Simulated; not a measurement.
# SrAl2S4 (Cccm): Al_i (6-fold void), q = +3, part 2 of 2

Aim: the structure, spin and electronic states of Al_i (6-fold void) in SrAl2S4 (Cccm) with charge +3. The model is a cell of 56 host atoms with 1 Al put in.

Plane-wave PAW DFT, PBEsol; relaxation and single points of a defect supercell at fixed charge in a uniform background.

So far: The starting structure; Relaxing the atoms, PBEsol.

### Step 3. Levels and charges at this geometry

Level of this step: plane-wave PAW DFT, PBEsol; single point of a charged defect supercell on the structure relaxed with PBEsol.

Defect states can disperse in a cell of this size, so the energy is taken again at a 2×2×2 shifted mesh, on the relaxed structure. This run also reports how far each state near the gap is spread.

The sampling is now a 2×2×2 shifted mesh.

qp3.point/input.yaml

```yaml
crystal:
  checkpoint: "../qp3.relax.run"
  host: checkpoint
total_charge: 3
basis:
  ecutwfc: 420
  xc_grid: 2
hamiltonian:
  xc: pbesol
kpoints:
  mp_grid: { grid: [2, 2, 2], shift: [0.5, 0.5, 0.5] }
scf:
  occupations: { method: fermi_dirac, width: 0.01 }
  max_iter: 80
output:
  forces: true
  eigenvalues: true
  charged_corrections:
    epsilon: [5.15, 4.65, 4.64]
    static_epsilon: [9.32, 8.46, 7.92]
    defect_position: [0.110877, 0.110877, 0.889123]
  eigenstates: { localisation: true }
  populations: true
  band_densities: [{ bands: [v1, v1] }, { bands: [c1, c1] }]
  write_density: true
  write_potential: true
  volumetric_format: npy
  elf: true
checkpoint:
  read: "../qp3.relax.run"
  write: "../qp3.point.run"
  compress: false
  write_wavefunctions: false
  write_every: 100000
```

Run with:

```sh
$ dft run input.yaml --threads 4 --pin off --max-ram 7536MiB --backend cpu --events-out ev --progress --plain --runs-dir out
```

Numbers of over 12 decimals in the logs are rounded to 6 here.

What it wrote:

```text
[...]
crystal.checkpoint: the structure is that of <dir>, a `relax` run, at its step 13: its result, under pbesol at a charge of 3 e; 57 atoms read, 0 with a starting moment; crystal.structure_sha256 for this input is
[...]
Crystal: 57 atoms, lattice volume = 1277.713 Å³
Basis set: ecut = 420 eV, 24919 PW (Γ), exchange–correlation on 200×162×160 points (8 copies of the dense FFT grid, shifted against one another)
Bands: 217, of which v1, the nominal top of the filled ones, is band 160 counted from 1 (159 counted from 0)
Symmetry: 1 space group operations
[...]
k-points: 4 of 8 (time reversal used)
[...]
SCF iter   6: F=-65271.244577 eV  HF=-65271.244577 eV  |F-HF|=2.21e-8  |Δ(HF+E_count)|=   1.93e-7  Δρ=6.70e-7  dr2=1.44e-8  ethr=3.13e-11  ⟨swp⟩=10.2  Hψ=5643  notcnv=0
SCF 1 converged in 6 iterations: F = -65271.244577 eV  dr2 = 1.44e-8
[...]
SCF converged after 6 iterations
Free energy (F): -65271.244577 eV
[...]
Internal energy: -65271.244577 eV  (E = F + TS)
E sigma→0 (E₀):  -65271.244577 eV
Fermi energy:    5.679480 eV
[...]
--- Forces (eV/Å), atoms counted from 1 ---
  atom   1  Sr    -0.00180232    -0.00481335     0.01096416
  atom   2  Sr     0.00288799    -0.00164320     0.00574590
  atom   3  Sr     0.00030372    -0.00055873     0.00214952
  [... 23 atoms left out ...]
  atom  27  S      0.02018027     0.00471216    -0.00708447
  [... 2 atoms left out ...]
  atom  30  S     -0.02311881    -0.01232627    -0.00366046
  [... 7 atoms left out ...]
  atom  38  S     -0.04117425     0.00555670     0.00438738
  [... 3 atoms left out ...]
  atom  42  S     -0.02150746     0.01037858     0.00195801
  [... 1 atom left out ...]
  atom  44  S     -0.02505449    -0.00029705     0.00417206
  atom  45  S      0.01914607    -0.00739096     0.00436366
  atom  46  S     -0.00043388     0.00598310     0.01864915
  [... 10 atoms left out ...]
  atom  57  Al     0.00213840     0.00289806     0.00570226
  max |Σ_I F_I| component: 6.32e-6 eV/Å
[...]
F Makov-Payne    = n/a  (the rows are of the electrons' constant alone; dft place-levels tells what screens the charge)
[...]
--- Band table (eV) ---
[...]
[... further k-points left out ...]
--- Löwdin populations: 57 sites ---
  site symbol       q [e]
     0     Sr      8.3073
     1     Sr      8.3122
     2     Sr      8.3121
  [... 23 atoms left out ...]
    26      S      6.3872
  [... 2 atoms left out ...]
    29      S      6.3871
  [... 7 atoms left out ...]
    37      S      6.5611
  [... 3 atoms left out ...]
    41      S      6.5418
  [... 1 atom left out ...]
    43      S      6.5417
    44      S      6.3668
    45      S      6.3672
  [... 10 atoms left out ...]
    56     Al      2.3979
  spilling = 0.012028 (of n_electrons = 320.000000)
--- Band densities, each state counted as filled ---
  window                                       electrons  max residual (eV)  cut levels
  bands: [v1, v1]                               2.000000             1.4e-9           0
  bands: [c1, c1]                               2.000000             4.1e-4           0
```

Elapsed: 40 s, on 4 threads of Intel Xeon 6975P-C (Granite Rapids), shared host; peak memory 4.9 GiB.

Under PBEsol at a 2×2×2 shifted mesh the largest force component on this structure is 0.04 eV/Å.

From eigenstates.tsv, first k-point; energies on the run's zero. The participation number counts the atoms that a state is spread over, of 57; bands count from 0.

```csv
spin,band,energy (eV),occupation,participation,largest share on,share
both,154,4.288,2.00,24.4,S28,0.10
both,155,4.316,2.00,25.5,S52,0.08
both,156,4.373,2.00,31.4,S29,0.07
both,157,4.465,2.00,31.4,S36,0.06
both,158,4.504,2.00,27.3,S49,0.06
both,159,4.660,2.00,19.6,S37,0.07
both,160,6.660,0.00,6.0,Al57,0.37
both,161,7.907,0.00,14.5,Al57,0.16
both,162,8.375,0.00,24.1,Al57,0.13
both,163,8.427,0.00,33.0,Sr3,0.07
both,164,8.530,0.00,36.1,Al9,0.06
```

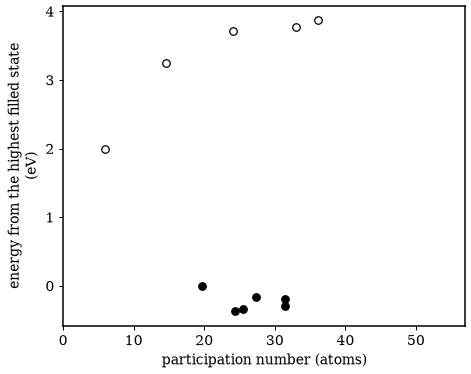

States next to the filling edge at the first k-point: energy against spread. Filled marks are occupied, open marks empty.

Under PBEsol at the first k-point of a 2×2×2 shifted mesh, the highest filled state is spread over 20 of 57 atoms, and the lowest empty one, 2.00 eV above it, is spread over 6 of 57 atoms.

Valence electrons by atom (Löwdin), nearest atoms first, with the excess over far atoms of the same element, which can also hold differences between inequivalent host sites (the log counts sites from 0):

```csv
atom,distance from the centre (Å),electrons,excess
Al57,1.19,2.398,-0.037
S45,2.42,6.367,-0.179
S46,2.43,6.367,-0.178
S27,3.10,6.387,-0.158
S30,3.11,6.387,-0.158
S42,3.14,6.542,-0.004
S44,3.15,6.542,-0.004
Sr3,3.38,8.312,0.006
```

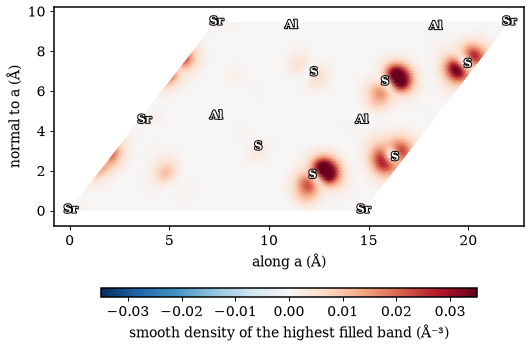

Smooth density of the highest filled band in the ac plane at fractional y = 0.111, through the centre, with atoms of Sr and Al and S within 0.45 Å of it.

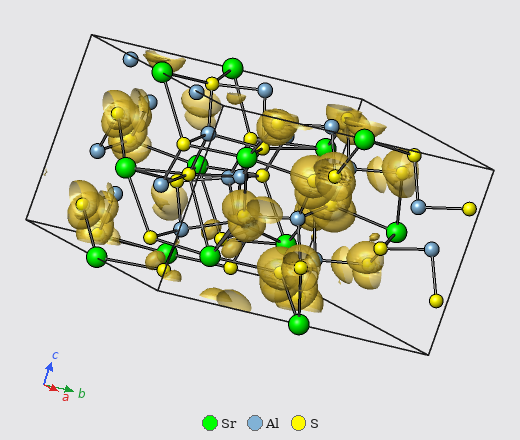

Surface of smooth density of the highest filled band = 0.0081 Å⁻³, which holds about 50 % of the integral of its size. Bonds to atoms that aren't drawn are left out.

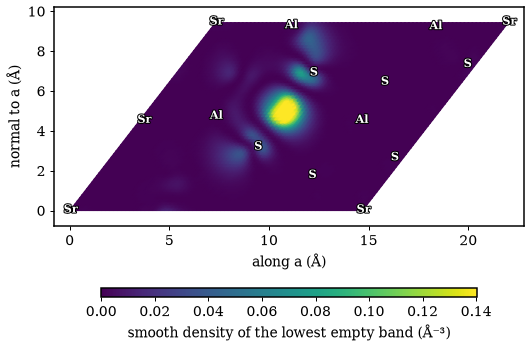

Smooth density of the lowest empty band in the ac plane at fractional y = 0.111, through the centre, with atoms of Sr and Al and S within 0.45 Å of it.

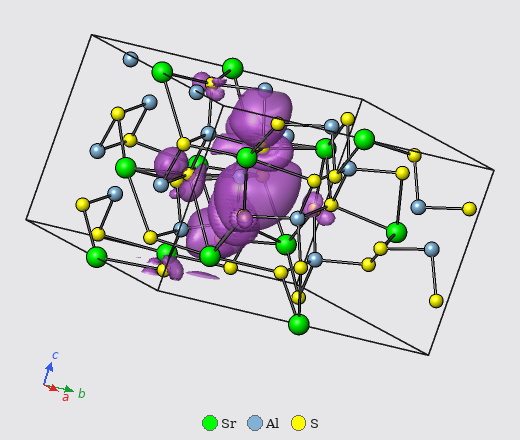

Surface of smooth density of the lowest empty band = 0.0073 Å⁻³, which holds about 70 % of the integral of its size. Bonds to atoms that aren't drawn are left out.

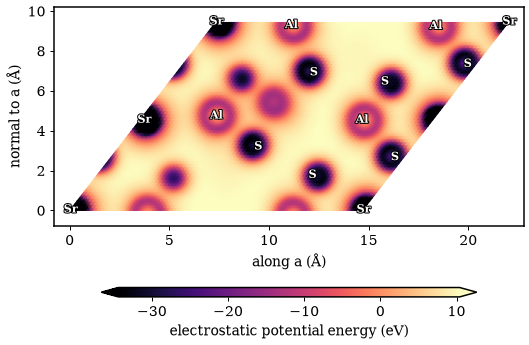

Electrostatic potential energy in the ac plane at fractional y = 0.111, through the centre, with atoms of Sr and Al and S within 0.45 Å of it. With pseudopotentials it is smooth inside the atoms' cores, unlike the true potential.

### Step 4. What came out

```yaml
charge: +3
total_moment: none, the run has no spin polarisation
energy_gained_in_the_first_finished_relaxation_of_this_state_as_set_up: 3.64 eV, from the start as set up
largest_displacement_from_the_places_given_at_the_start: 1.19 Å
neighbours_of_al57: S 2.27, S 2.27, S 2.39, S 2.39, Al 2.97, Al 2.97 Å
highest_filled_state_at_the_first_k_point: spread over 20 of 57 atoms
lowest_empty_state_at_the_first_k_point: 2.00 eV above it, spread over 6 of 57 atoms
```

**Reading.** At charge +3 the cell relaxes by 3.64 eV from its start (a figure that depends in part on that start) in its first finished relaxation; after the last one (PBEsol) atoms stand up to 1.19 Å from the places given at the start; at the first k-point the highest filled state is spread over 20 of 57 atoms and the lowest empty one lies 2.00 eV above it. The energy fell by 3.644 eV from the randomly displaced start; against the sites as typed, Al57 ends farthest off, by 1.19 Å, once the mean shift is taken out. Al57 ends 1.19 Å from where it was put, so the defect's name tells the start alone. Limits: PBEsol makes the gap too small and tends to spread out bound carriers.

[Logs are printed without paths, hosts, clocks, repeated set-up lines and the standing remarks that a program may print on its own settings, such as how far it seeks lower states.]

[Hosts, paths, dates, database ids (printed as entryN), source tags and the programs' standing remarks are cut or masked in the printed files.]

[A defect's name tells the site on which it was built; relaxed atoms can leave that site.]

[For some hosts the program warned that the k-mesh of the response run may be too coarse for force constants and the static dielectric constant; such warnings are not shown here.]
